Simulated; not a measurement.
CeNi$_{2}$As$_{2}$

Input

```
crystal:
  lattice:
    - [-2.0071461965, 2.0071461965, 5.046394377]
    - [2.0071461965, -2.0071461965, 5.046394377]
    - [2.0071461965, 2.0071461965, -5.046394377]
  atoms:
    - { symbol: Ce, position: [0.0, 0.0, 0.0] }
    - { symbol: As, position: [0.36656116, 0.36656116, 0.0] }
    - { symbol: As, position: [0.63343884, 0.63343884, 0.0] }
    - { symbol: Ni, position: [0.75, 0.25, 0.5] }
    - { symbol: Ni, position: [0.25, 0.75, 0.5] }
hamiltonian:
  xc: pbesol
  pseudopotentials: { kind: paw }
kpoints:
  mp_grid: { grid: [9, 9, 9] }
scf:
  occupations: { method: fermi_dirac, width: 0.05 }
output:
  forces: true
  stress: true
  eigenvalues: true
  write_density: true
  write_potential: true
  elf: true
  volumetric_format: npy
```

Command:

```sh
dft run input.yaml --threads 2 --pin off --max-ram 5632MiB --backend cpu --events-out ev --progress --plain --runs-dir out
```

Below, planes, directions and counts refer to the conventional cell (a = 4.01 Å, b = 4.01 Å, c = 10.09 Å, α = 90.00°, β = 90.00°, γ = 90.00°).

Space group I4/mmm; a structure from a database of computed crystals, not necessarily the ambient phase; no Hubbard U on the f states and no spin–orbit coupling.

All numbers below come from an electronic-structure code, Kohn-Sham DFT of a periodic cell, PBEsol, built-in PAW.

In a PAW calculation such maps are meaningful between the atoms, not at the nuclei.

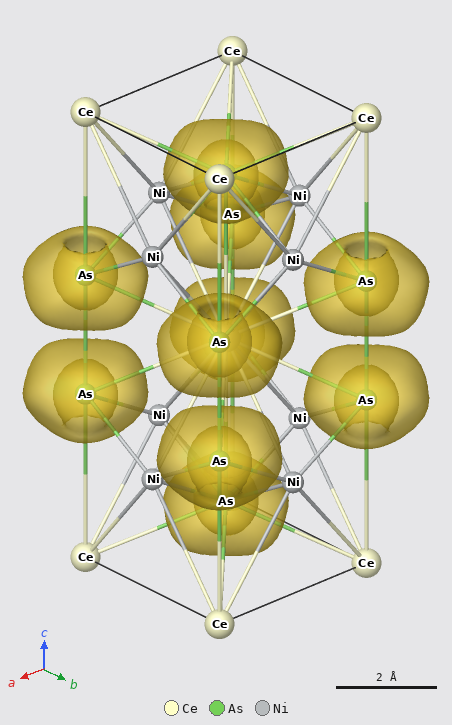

Figure 1. Isosurface of the ELF at 0.55 (yellow), seen at an oblique angle. Core shells and regions of very low density are left out. Sticks mark near contacts.

### Describe the localisation domains.

At this value the surface marks out four regions wrapped around As (the valence shell of each), counted in one cell of 10 atoms. Regions shared between cells count once. Profiles from the grid: Ni–As (2.33 Å): the ELF is about 0.40 at the midpoint. As–As (2.69 Å): the ELF is about 0.50 at the midpoint.

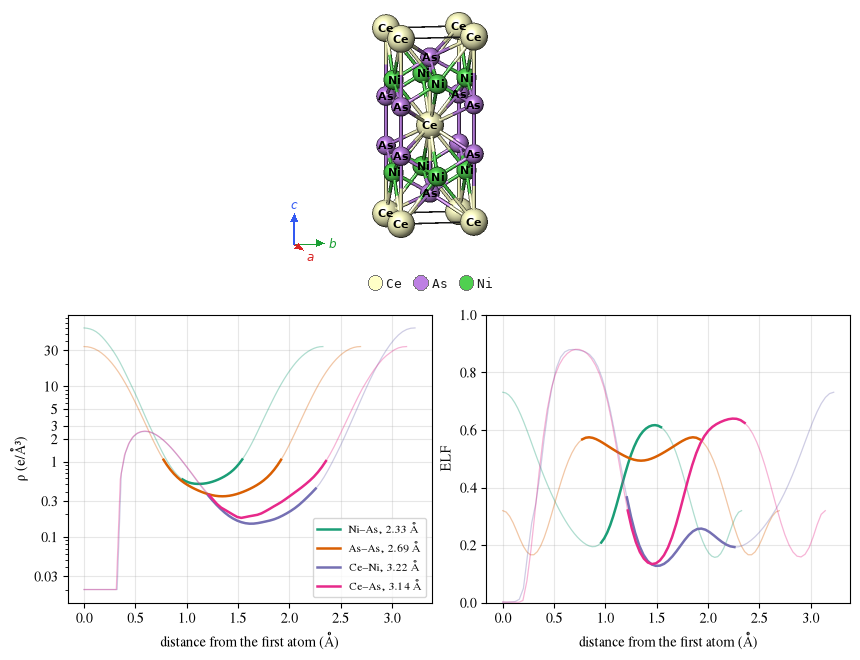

Figure 2. Valence charge density (pseudo) and ELF along straight lines between neighbouring atoms. Thin, pale parts lie inside the atomic spheres. The structure is drawn too.

### Compare the contacts.

Ni–As (2.33 Å): ρ is about 0.51 e/Å³ halfway; the ELF is about 0.40 at the midpoint.
As–As (2.69 Å): the density is about 0.35 e/Å³ at the midpoint; the ELF is about 0.50 at the midpoint.
Ce–Ni (3.22 Å): ρ is about 0.15 e/Å³ halfway; the ELF is about 0.15 at the midpoint; no shared electron pair shows on this line.
Ce–As (3.14 Å): ρ at the midpoint is about 0.18 e/Å³; the ELF is about 0.15 at the midpoint.

### Metal or insulator at this level of theory?

It is metallic or semimetallic at this level of theory: no gap opens.
